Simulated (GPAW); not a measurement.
The F K edge of atom 3 in BaF2 (P6_3/mmc), with 3 Ba at 2.57 Å and 2 Ba at 3.11 Å (distorted trigonal bipyramidal, site symmetry -6m2), was computed in 2 ways: full core hole (charged cell) and no core hole. Program and functional: GPAW, LDA, Gaussian full width 0.9 eV up to 4 eV, rising linearly to 3.5 eV at 25 eV; cells of 6 and 18 atoms (the run without a hole in the smaller).

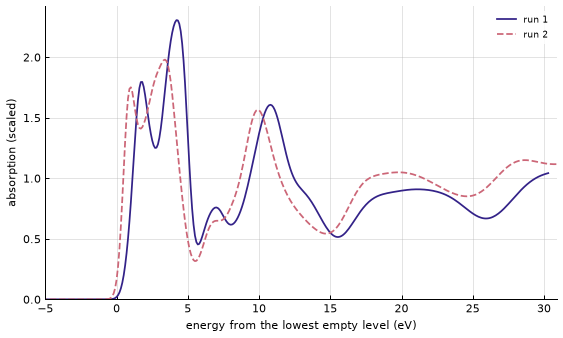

Each run is counted from its own lowest empty level or Fermi level and scaled to a mean of 1 over its first 20 eV.

Q: Which run is which?

Run 1: no core hole (area from −2 to 6 eV 7.7, main maxima 1.8 eV (1.80), 4.2 eV (2.31), 10.8 eV (1.61) and 21.1 eV (0.91)). Run 2: full core hole (charged cell) (area from −2 to 6 eV 7.5, main maxima 1.0 eV (1.75), 3.4 eV (1.98), 9.9 eV (1.57) and 19.8 eV (1.05)). With each curve scaled to its own mean, the area from −2 to 6 eV with the hole is 7.5 against 7.7, and the centre of weight from −1 to 20 eV moves by +0.0 eV (first and strongest maxima below 20 eV: 1.8 eV (1.80), 4.2 eV (2.31) and 10.8 eV (1.61) without the hole, 1.0 eV (1.75), 3.4 eV (1.98) and 9.9 eV (1.57) with it), while the pattern of peaks shifts by -0.8 eV; the shape changes all the same, by 34 % r.m.s.

Run times and hardware (GPAW, LDA, BaF2, cutoff 500 eV), all on 4 MPI ranks of Arm Neoverse N1, shared host:

| run | atoms | k-mesh | spectrum's k-mesh | empty bands | core hole | wall time |
| --- | --- | --- | --- | --- | --- | --- |
| SCF | 6 | 7×7×4 | – | – | – | 91 s |
| core-level spectrum | 6 | 7×7×4 | 6×6×4 | 67 | – | 4.1 min |
| core-level spectrum | 18 | 3×3×3 | 4×4×4 | 193 | FCH | 26 min |

[Hosts, paths, dates, database ids (printed as entryN), source tags and the programs' standing remarks are cut or masked in the printed files.]

[Lists of maxima count a maximum above −3 eV only where it reaches 4 % of the highest in the window and stands out from its surroundings by 2 % of it (1.5 % where it reaches 55 %); shoulders and weaker maxima are passed over, and of the rest the first, up to two pre-edge ones and the few strongest are named.]
